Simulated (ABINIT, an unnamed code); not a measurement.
# A GW chain in ABINIT: NaHO (R3m), part 2 of 3

How does a plane-wave GW calculation on NaHO (R3m) run from the first input to the gap?

ABINIT 10.8.3.22 (patched build); LDA and many-body steps on it, plane waves. Known limits of the many-body steps: not at the basis limit; coarse k mesh.

So far. Step 2 (Ground state): The gap is direct, at Γ.

### Step 3. Bands along the symmetry lines

Level of this step: DFT, LDA, plane waves, norm-conserving pseudopotentials (ABINIT).

Levels along a band path, at the cheap level, show where the edges lie and whether the meshes to come will hold them.

run.abi reads:

```
acell 3*1.0 Angstrom
rprim 
  1.905653384186 1.100229494321 2.540512334809
  -1.905653384186 1.100229494321 2.540512334809
  -0.000000000000 -2.200458988704 2.540512334782
ntypat 3
znucl 11 1 8
natom 3
typat 1 2 3
xred 
  0.014030000000 0.014030000000 0.014030000000
  0.613306000000 0.613306000000 0.613306000000
  0.485869000000 0.485869000000 0.485869000000
pp_dirpath "pseudos"
pseudos "Na.upf, H.upf, O.upf"
ecut 38
iscf -2
irdden 1
kptopt 0
nkpt 59
kpt 
  0.00000000 0.00000000 0.00000000
  0.06250000 0.06250000 0.06250000
  0.12500000 0.12500000 0.12500000
  0.18750000 0.18750000 0.18750000
  0.25000000 0.25000000 0.25000000
  0.31250000 0.31250000 0.31250000
  0.37500000 0.37500000 0.37500000
  0.43750000 0.43750000 0.43750000
  0.50000000 0.50000000 0.50000000
  0.52603725 0.47396275 0.50000000
  0.55207450 0.44792550 0.50000000
  0.57811176 0.42188824 0.50000000
  0.60414901 0.39585099 0.50000000
  0.63018626 0.36981374 0.50000000
  0.65622351 0.34377649 0.50000000
  0.68226077 0.31773923 0.50000000
  0.70829802 0.29170198 0.50000000
  0.50000000 -0.29170198 0.29170198
  0.50000000 -0.25523923 0.25523923
  0.50000000 -0.21877649 0.21877649
  0.50000000 -0.18231374 0.18231374
  0.50000000 -0.14585099 0.14585099
  0.50000000 -0.10938824 0.10938824
  0.50000000 -0.07292550 0.07292550
  0.50000000 -0.03646275 0.03646275
  0.50000000 0.00000000 0.00000000
  0.43750000 0.00000000 0.00000000
  0.37500000 0.00000000 0.00000000
  0.31250000 0.00000000 0.00000000
  0.25000000 0.00000000 0.00000000
  0.18750000 0.00000000 0.00000000
  0.12500000 0.00000000 0.00000000
  0.06250000 0.00000000 0.00000000
  0.00000000 0.00000000 0.00000000
  0.04948137 -0.04948137 0.00000000
  0.09896275 -0.09896275 0.00000000
  0.14844412 -0.14844412 0.00000000
  0.19792550 -0.19792550 0.00000000
  0.24740687 -0.24740687 0.00000000
  0.29688824 -0.29688824 0.00000000
  0.34636962 -0.34636962 0.00000000
  0.39585099 -0.39585099 -0.00000000
  0.60414901 0.00000000 0.39585099
  0.59113038 0.00000000 0.40886962
  0.57811176 0.00000000 0.42188824
  0.56509313 0.00000000 0.43490687
  0.55207450 0.00000000 0.44792550
  0.53905588 0.00000000 0.46094412
  0.52603725 0.00000000 0.47396275
  0.51301863 0.00000000 0.48698137
  0.50000000 0.00000000 0.50000000
  0.43750000 0.00000000 0.43750000
  0.37500000 0.00000000 0.37500000
  0.31250000 0.00000000 0.31250000
  0.25000000 0.00000000 0.25000000
  0.18750000 0.00000000 0.18750000
  0.12500000 0.00000000 0.12500000
  0.06250000 0.00000000 0.06250000
  0.00000000 0.00000000 0.00000000
istwfk *1
nband 15
nbdbuf 2
tolwfr 1e-08
nstep 40
prtwf 0
prtvol 0
indata_prefix "in"
outdata_prefix "out"
tmpdata_prefix "tmp"
```

The run is started by

```
abinit run.abi > log
```

Numbers of over 12 decimals in the logs are rounded to 6 here.

Output:

```text
.Version 10.8.3.22 of ABINIT. v10.8.2 released Aug 2026.

 Symmetries : space group R3 m (#160); Bravais hR (rhombohedral)
[... echo of the input left out ...]
== DATASET  1 ==================================================================
-   mpi_nproc: 1, omp_nthreads: -1 (-1 if OMP is not activated)

--- !DatasetInfo
iteration_state: {dtset: 1, }
dimensions: {natom: 3, nkpt: 59, mband: 15, nsppol: 1, nspinor: 1, nspden: 1, mpw: 2432, }
cutoff_energies: {ecut:  38.0, pawecutdg:  -1.0, }
electrons: {nelect:   1.60000000E+01, charge:   0.00000000E+00, occopt:   1.00000000E+00, tsmear:   1.00000000E-02, }

 Real(R)+Recip(G) space primitive vectors, cartesian coordinates (Bohr,Bohr^-1):
 R(1)=  3.6011630  2.0791324  4.8008725  G(1)=  0.1388440  0.0801616  0.0694318
 R(2)= -3.6011630  2.0791324  4.8008725  G(2)= -0.1388440  0.0801616  0.0694318
 R(3)=  0.0000000 -4.1582648  4.8008725  G(3)=  0.0000000 -0.1603233  0.0694318
 Unit cell volume ucvol=  2.1567329E+02 bohr^3
 Angles (23,13,12)=  6.90815328E+01  6.90815328E+01  6.90815328E+01 degrees

 getcut: wavevector=  0.0000  0.0000  0.0000  ngfft=  36  36  36
         ecut(hartree)=     38.000   => boxcut(ratio)=   2.04363

--- Pseudopotential description ------------------------------------------------
- Na Generated using ONCVPSP code by D. R. Hamann
- 11.00000   9.00000  180309                  znucl, zion, pspdat
12 -1012 1 -1 1968                            pspcod,pspxc,lmax,lloc,mmax
     nproj     2     2     0
  pspatm : epsatm=    9.37365322
         --- l  ekb(1:nproj) -->
             0    2.664741   -0.674314
             1   -6.796556   -2.419774
 pspatm: atomic psp has been read  and splines computed

- H Generated using ONCVPSP code by D. R. Hamann
-  1.00000   1.00000  180309                  znucl, zion, pspdat
12 -1012 1 -1 1180                            pspcod,pspxc,lmax,lloc,mmax
     nproj     2     1     0
  pspatm : epsatm=    0.35439867
         --- l  ekb(1:nproj) -->
             0   -1.665338   -0.519510
             1   -0.275071
 pspatm: atomic psp has been read  and splines computed

- O Generated using ONCVPSP code by D. R. Hamann
-  8.00000   6.00000  201201                  znucl, zion, pspdat
12 -1012 2 -1 926                             pspcod,pspxc,lmax,lloc,mmax
     nproj     2     2     1
  pspatm : epsatm=    6.27558587
         --- l  ekb(1:nproj) -->
[...]
2   -1.033686
 pspatm: atomic psp has been read  and splines computed

--------------------------------------------------------------------------------

================================================================================
 prteigrs : about to open file out_EIG
 Non-SCF case, kpt    1 (  0.00000  0.00000  0.00000), residuals and eigenvalues=
  3.09E-09  4.49E-09  6.53E-09  1.60E-09  7.65E-09  6.53E-09  2.83E-09  5.31E-09
[...]
6.99E-09  2.74E-09  1.19E-09  3.90E-09  2.72E-09  3.04E-09  2.00E-08
[...]
Non-SCF case, kpt   58 (  0.06250  0.00000  0.06250), residuals and eigenvalues=
[...]
Non-SCF case, kpt   59 (  0.00000  0.00000  0.00000), residuals and eigenvalues=
[...]
-1.8105E+00 -7.9962E-01 -7.9962E-01 -7.9887E-01 -6.4460E-01 -1.4598E-01
 -2.5807E-02 -2.5807E-02  8.7194E-02  4.4655E-01  4.4655E-01  4.5892E-01
[...]
--- !ResultsGS
iteration_state: {dtset: 1, }
comment   : Summary of ground state results
lattice_vectors:
- [  3.6011630,   2.0791324,   4.8008725, ]
- [ -3.6011630,   2.0791324,   4.8008725, ]
- [ -0.0000000,  -4.1582648,   4.8008725, ]
lattice_lengths: [   6.35134,    6.35134,    6.35134, ]
lattice_angles: [ 69.082,  69.082,  69.082, ] # degrees, (23, 13, 12)
lattice_volume:   2.1567329E+02
convergence: {deltae:  0.000E+00, res2:  0.000E+00, residm:  9.995E-09, diffor:  0.000E+00, }
etotal    :  -6.27573948E+01
entropy   :   0.00000000E+00
fermie    :  -2.58065891E-02
cartesian_stress_tensor: null
pressure_GPa: null
xred      :
- [  1.4030E-02,   1.4030E-02,   1.4030E-02, Na]
- [  6.1331E-01,   6.1331E-01,   6.1331E-01,  H]
- [  4.8587E-01,   4.8587E-01,   4.8587E-01,  O]
cartesian_forces: null
force_length_stats: {min: null, max: null, mean: null, }

 Integrated electronic density in atomic spheres:
 ------------------------------------------------
 Atom  Sphere_radius  Integrated_density
[...]
================================================================================

 ----iterations are completed or convergence reached----

 Mean square residual over all n,k,spin=   40.089E-10; max=  99.948E-10
 reduced coordinates (array xred) for    3 atoms
[...]
0.613306000000      0.613306000000      0.613306000000
       0.485869000000      0.485869000000      0.485869000000

 cartesian coordinates (angstrom) at end:
    1     -0.000000    -8.7e-13     0.106930
    2     -0.000000    -3.803e-11     4.674334
    3      0.000000    -3.012e-11     3.703069
 length scales=  1.889726125908  1.889726125908  1.889726125908 bohr
              =  1.000000000000  1.000000000000  1.000000000000 angstroms
 prteigrs : about to open file out_EIG
 Eigenvalues (hartree) for nkpt=  59  k points:
 kpt#   1, nband= 15, wtk=  1.00000, kpt=  0.0000  0.0000  0.0000 (reduced coord)
[...]
kpt#   2, nband= 15, wtk=  1.00000, kpt=  0.0625  0.0625  0.0625 (reduced coord)
[...]
kpt#   3, nband= 15, wtk=  1.00000, kpt=  0.1250  0.1250  0.1250 (reduced coord)
[...]
kpt#  58, nband= 15, wtk=  1.00000, kpt=  0.0625  0.0000  0.0625 (reduced coord)
  -1.81050   -0.79974   -0.79967   -0.79896   -0.64390   -0.14807   -0.02891   -0.02704
   0.09484    0.42754    0.44791    0.46854    0.59884    0.62853    0.64019
 kpt#  59, nband= 15, wtk=  1.00000, kpt=  0.0000  0.0000  0.0000 (reduced coord)
  -1.81051   -0.79962   -0.79962   -0.79887   -0.64460   -0.14598   -0.02581   -0.02581
   0.08719    0.44655    0.44655    0.45892    0.59542    0.63627    0.63627

== END DATASET(S) ==============================================================
================================================================================

 -outvars: echo values of variables after computation  --------
            nband          15
             nkpt          59
          spgroup         160
 [... the other variables as echoed above ...]

 Calculation completed.
```

This step gave:

* gap: 3.075 eV
* k of the valence top: 0, 0, 0
* k of the conduction bottom: 0, 0, 0
* least direct gap: 3.075 eV

The gap is 3.075 eV, as in the run before at this level.

Electronic bands along the path, in eV, zero at the top of the highest filled band; v1 is the highest filled band, c1 the lowest empty one:

```csv
point,v4,v3,v2,v1,c1,c2,c3,c4
Γ,-16.84,-3.27,0.00,0.00,3.07,12.85,12.85,13.19
T,-16.31,-5.07,-0.53,-0.53,7.00,9.61,12.93,12.93
H2,-16.40,-4.54,-0.91,-0.77,8.13,9.94,10.30,12.34
jump to H0,-16.40,-4.54,-0.91,-0.77,8.13,9.94,10.30,12.34
L,-16.50,-4.06,-1.34,-0.10,6.18,8.92,13.59,14.61
Γ,-16.84,-3.27,0.00,0.00,3.07,12.85,12.85,13.19
S0,-16.46,-4.32,-1.04,-0.62,7.75,9.44,9.99,13.67
jump to S2,-16.46,-4.32,-1.04,-0.62,7.75,9.44,9.99,13.67
F,-16.46,-4.44,-0.77,-0.68,7.90,8.79,10.01,13.63
Γ,-16.84,-3.27,0.00,0.00,3.07,12.85,12.85,13.19
```

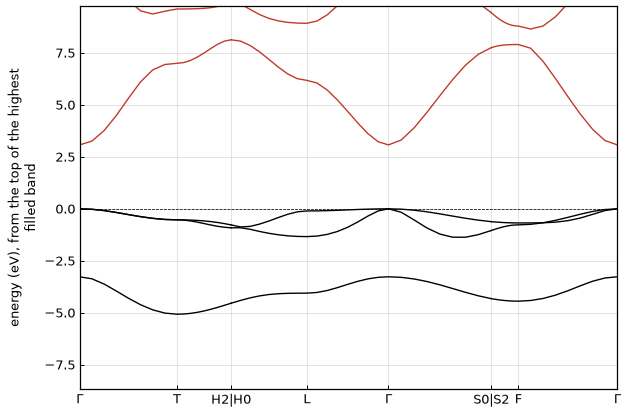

Electronic bands along the path; lines of filled and empty bands in two colours.

### Step 4. Empty states on the mesh, 4×4×4 mesh, 27 bands

The sums over transitions need many empty states on a uniform mesh; this step solves for them.

run.abi reads:

```
acell 3*1.0 Angstrom
rprim 
  1.905653384186 1.100229494321 2.540512334809
  -1.905653384186 1.100229494321 2.540512334809
  -0.000000000000 -2.200458988704 2.540512334782
ntypat 3
znucl 11 1 8
natom 3
typat 1 2 3
xred 
  0.014030000000 0.014030000000 0.014030000000
  0.613306000000 0.613306000000 0.613306000000
  0.485869000000 0.485869000000 0.485869000000
pp_dirpath "pseudos"
pseudos "Na.upf, H.upf, O.upf"
ecut 38
ngkpt 4 4 4
nshiftk 1
shiftk 0 0 0
kptopt 1
chksymbreak 0
iscf -2
irdden 1
istwfk *1
nband 27
nbdbuf 4
tolwfr 1e-09
nstep 60
prtvol 0
indata_prefix "in"
outdata_prefix "out"
tmpdata_prefix "tmp"
```

The run is started by

```
abinit run.abi > log
```

Output:

```text
.Version 10.8.3.22 of ABINIT. v10.8.2 released Aug 2026.

 Symmetries : space group R3 m (#160); Bravais hR (rhombohedral)
[... echo of the input left out ...]
== DATASET  1 ==================================================================
-   mpi_nproc: 1, omp_nthreads: -1 (-1 if OMP is not activated)

--- !DatasetInfo
iteration_state: {dtset: 1, }
dimensions: {natom: 3, nkpt: 13, mband: 27, nsppol: 1, nspinor: 1, nspden: 1, mpw: 2428, }
cutoff_energies: {ecut:  38.0, pawecutdg:  -1.0, }
electrons: {nelect:   1.60000000E+01, charge:   0.00000000E+00, occopt:   1.00000000E+00, tsmear:   1.00000000E-02, }

 Real(R)+Recip(G) space primitive vectors, cartesian coordinates (Bohr,Bohr^-1):
 R(1)=  3.6011630  2.0791324  4.8008725  G(1)=  0.1388440  0.0801616  0.0694318
 R(2)= -3.6011630  2.0791324  4.8008725  G(2)= -0.1388440  0.0801616  0.0694318
 R(3)=  0.0000000 -4.1582648  4.8008725  G(3)=  0.0000000 -0.1603233  0.0694318
 Unit cell volume ucvol=  2.1567329E+02 bohr^3
 Angles (23,13,12)=  6.90815328E+01  6.90815328E+01  6.90815328E+01 degrees

 getcut: wavevector=  0.0000  0.0000  0.0000  ngfft=  36  36  36
         ecut(hartree)=     38.000   => boxcut(ratio)=   2.04363

--- Pseudopotential description ------------------------------------------------
- Na Generated using ONCVPSP code by D. R. Hamann
- 11.00000   9.00000  180309                  znucl, zion, pspdat
12 -1012 1 -1 1968                            pspcod,pspxc,lmax,lloc,mmax
     nproj     2     2     0
  pspatm : epsatm=    9.37365322
         --- l  ekb(1:nproj) -->
             0    2.664741   -0.674314
             1   -6.796556   -2.419774
 pspatm: atomic psp has been read  and splines computed

- H Generated using ONCVPSP code by D. R. Hamann
-  1.00000   1.00000  180309                  znucl, zion, pspdat
12 -1012 1 -1 1180                            pspcod,pspxc,lmax,lloc,mmax
     nproj     2     1     0
  pspatm : epsatm=    0.35439867
         --- l  ekb(1:nproj) -->
             0   -1.665338   -0.519510
             1   -0.275071
 pspatm: atomic psp has been read  and splines computed

- O Generated using ONCVPSP code by D. R. Hamann
-  8.00000   6.00000  201201                  znucl, zion, pspdat
12 -1012 2 -1 926                             pspcod,pspxc,lmax,lloc,mmax
     nproj     2     2     1
  pspatm : epsatm=    6.27558587
         --- l  ekb(1:nproj) -->
[...]
2   -1.033686
 pspatm: atomic psp has been read  and splines computed

--------------------------------------------------------------------------------

================================================================================
 prteigrs : about to open file out_EIG
 Non-SCF case, kpt    1 (  0.00000  0.00000  0.00000), residuals and eigenvalues=
  1.46E-10  1.39E-10  2.21E-10  1.15E-10  1.14E-10  3.77E-10  9.73E-11  3.29E-10
  1.49E-10  5.76E-11  1.09E-10  1.44E-10  1.04E-10  1.29E-10  3.84E-10  3.28E-10
  7.44E-10  7.70E-10  6.16E-11  7.39E-11  3.00E-10  8.08E-10  3.58E-10  7.77E-10
[...]
-1.8105E+00 -7.9962E-01 -7.9962E-01 -7.9887E-01 -6.4460E-01 -1.4598E-01
 -2.5807E-02 -2.5807E-02  8.7194E-02  4.4655E-01  4.4655E-01  4.5892E-01
  5.9542E-01  6.3627E-01  6.3627E-01  7.0792E-01  7.0792E-01  8.2733E-01
  9.4200E-01  9.4200E-01  9.4787E-01  1.0656E+00  1.2688E+00  1.2688E+00
[...]
prteigrs : prtvol=0 or 1, do not print more k-points.

--- !ResultsGS
iteration_state: {dtset: 1, }
comment   : Summary of ground state results
lattice_vectors:
- [  3.6011630,   2.0791324,   4.8008725, ]
- [ -3.6011630,   2.0791324,   4.8008725, ]
- [ -0.0000000,  -4.1582648,   4.8008725, ]
lattice_lengths: [   6.35134,    6.35134,    6.35134, ]
lattice_angles: [ 69.082,  69.082,  69.082, ] # degrees, (23, 13, 12)
lattice_volume:   2.1567329E+02
convergence: {deltae:  0.000E+00, res2:  0.000E+00, residm:  9.967E-10, diffor:  0.000E+00, }
etotal    :  -6.27573948E+01
entropy   :   0.00000000E+00
fermie    :  -2.58065891E-02
cartesian_stress_tensor: null
pressure_GPa: null
xred      :
- [  1.4030E-02,   1.4030E-02,   1.4030E-02, Na]
- [  6.1331E-01,   6.1331E-01,   6.1331E-01,  H]
- [  4.8587E-01,   4.8587E-01,   4.8587E-01,  O]
cartesian_forces: null
force_length_stats: {min: null, max: null, mean: null, }

 Integrated electronic density in atomic spheres:
 ------------------------------------------------
 Atom  Sphere_radius  Integrated_density
[...]
================================================================================

 ----iterations are completed or convergence reached----

 Mean square residual over all n,k,spin=   34.568E-11; max=  99.665E-11
 reduced coordinates (array xred) for    3 atoms
[...]
0.485869000000      0.485869000000      0.485869000000

 cartesian coordinates (angstrom) at end:
    1     -0.000000    -8.7e-13     0.106930
    2     -0.000000    -3.803e-11     4.674334
    3      0.000000    -3.012e-11     3.703069
 length scales=  1.889726125908  1.889726125908  1.889726125908 bohr
              =  1.000000000000  1.000000000000  1.000000000000 angstroms
 prteigrs : about to open file out_EIG
 Eigenvalues (hartree) for nkpt=  13  k points:
 kpt#   1, nband= 27, wtk=  0.01563, kpt=  0.0000  0.0000  0.0000 (reduced coord)
  -1.81051   -0.79962   -0.79962   -0.79887   -0.64460   -0.14598   -0.02581   -0.02581
   0.08719    0.44655    0.44655    0.45892    0.59542    0.63627    0.63627    0.70792
   0.70792    0.82733    0.94200    0.94200    0.94787    1.06558    1.26880    1.26880
   1.29021    1.36053    1.49916
 prteigrs : prtvol=0 or 1, do not print more k-points.

== END DATASET(S) ==============================================================
================================================================================

 -outvars: echo values of variables after computation  --------
            nband          27
             nkpt          13
          spgroup         160
 [... the other variables as echoed above ...]

 Calculation completed.
```

This step gave:

| Item | Value |
| --- | --- |
| gap | 3.075 eV |
| k of the valence top | 0, 0, 0 |
| k of the conduction bottom | 0, 0, 0 |
| least direct gap | 3.075 eV |
| k points computed | 13 |
| lowest point of the top converged band, above the valence top | 31.43 eV |

On this mesh the gap is 3.075 eV.

### Step 5. Screening, 4×4×4 mesh, 23 bands, screening to 98 eV

The RPA dielectric matrix is built and inverted for each q.

This step: RPA screening on LDA, plane waves, norm-conserving pseudopotentials.

run.abi: that of step 4 with these lines changed.

```diff
@@ -21,10 +21,11 @@
 chksymbreak 0
-iscf -2
-irdden 1
 istwfk *1
-nband 27
-nbdbuf 4
-tolwfr 1e-09
-nstep 60
-prtvol 0
+occopt 1
+irdwfk 1
+optdriver 3
+nband 23
+ecuteps 3.6
+inclvkb 2
+awtr 1
+symchi 1
 indata_prefix "in"
```

The run is started by

```
abinit run.abi > log
```

Output:

```text
.Version 10.8.3.22 of ABINIT. v10.8.2 released Aug 2026.

 Symmetries : space group R3 m (#160); Bravais hR (rhombohedral)
[... echo of the input left out ...]
== DATASET  1 ==================================================================
-   mpi_nproc: 1, omp_nthreads: -1 (-1 if OMP is not activated)

--- !DatasetInfo
iteration_state: {dtset: 1, }
dimensions: {natom: 3, nkpt: 13, mband: 23, nsppol: 1, nspinor: 1, nspden: 1, mpw: 2428, }
cutoff_energies: {ecut:  38.0, pawecutdg:  -1.0, }
electrons: {nelect:   1.60000000E+01, charge:   0.00000000E+00, occopt:   1.00000000E+00, tsmear:   1.00000000E-02, }

 SCREENING: Calculation of the susceptibility and dielectric matrices

 Based on a program developped by R.W. Godby, V. Olevano, G. Onida, and L. Reining.
 Incorporated in ABINIT by V. Olevano, G.-M. Rignanese, and M. Torrent.
.Using double precision arithmetic ; gwpc =  8

[... cell and pseudopotentials left out ...]
--------------------------------------------------------------------------------

 ==== K-mesh for the wavefunctions ====
 Number of points in the irreducible wedge :    13
[... list of points left out ...]
 Together with  6 symmetry operations and time-reversal symmetry
 yields    64 points in the full Brillouin Zone.

 ==== Q-mesh for the screening function ====
 Number of points in the irreducible wedge :    13
[... list of points left out ...]
 Together with  6 symmetry operations and time-reversal symmetry
 yields    64 points in the full Brillouin Zone.

 setmesh: FFT mesh size selected  =    24x   24x   24
          total number of points  =        13824

 vcoul_init : cutoff-mode = AUXILIARY_FUNCTION
 q-points for optical limit:   1
     1)      0.000010    0.000020    0.000030

- screening: taking advantage of time-reversal symmetry
- Maximum band index for partially occupied states nbvw = 8
- Remaining bands to be divided among processors   nbcw = 15
- Number of bands treated by each node ~15

 Number of electrons calculated from density =   16.0000; Expected =   16.0000
 average of density, n =  0.074186
 r_s =    1.4764
 omega_plasma =   26.2735 [eV]

 calculating chi0 at frequencies [eV] :
  1    0.000000E+00    0.000000E+00
  2    0.000000E+00    2.627347E+01

--------------------------------------------------------------------------------
  q-point number  1        q = ( 0.000000, 0.000000, 0.000000) [r.l.u.]
--------------------------------------------------------------------------------
[... chi0 elements left out ...]
 For q-point:  0.000010 0.000020 0.000030
  dielectric constant =   2.3584
  dielectric constant without local fields =   2.5582

  Average fulfillment of the sum rule on Im[epsilon] for q-point    1 :     19.37  [%]
[... wings left out ...]
  q-point number  2        q = ( 0.250000, 0.000000, 0.000000) [r.l.u.]
--------------------------------------------------------------------------------
[... chi0 elements left out ...]
  Average fulfillment of the sum rule on Im[epsilon] for q-point    2 :     36.03  [%]

 [... 11 further q-points ...]
```

This step gave:

```yaml
eps_infinity_with_local_fields_on_this_mesh_along_the_program_s_q_direction: 2.358
the_same_without_local_fields: 2.558
plasma_frequency: 26.27 eV
plane_waves_in_the_screening_matrix: 65
```

Local fields lower ε∞ by 8 %. On a Γ-centred mesh this coarse the value itself is usually too large, while a short band sum pulls it down.

(Continued in part 3 of 3.)

[Paths, hosts, dates, memory and timing lines, banners, echoed tables and standing remarks are left out of the program output.]

[Logs are printed without paths, hosts, clocks, repeated set-up lines and the standing remarks that a program may print on its own settings, such as how far it seeks lower states.]

[Runs of the session that timed out or met a known fault of the program may be left out.]

[Hosts, paths, dates, database ids (printed as entryN), source tags and the programs' standing remarks are cut or masked in the printed files.]

[G0W0 gaps are taken among the corrected bands and points alone; a level outside them can change the order at an edge.]

[Where the unnamed code stands beside ABINIT at settings called matched, ABINIT's density can come from a denser mesh and the files from another edition; pairs whose starting gaps differed by over 0.03 eV were left out, so agreement reads better than it is.]
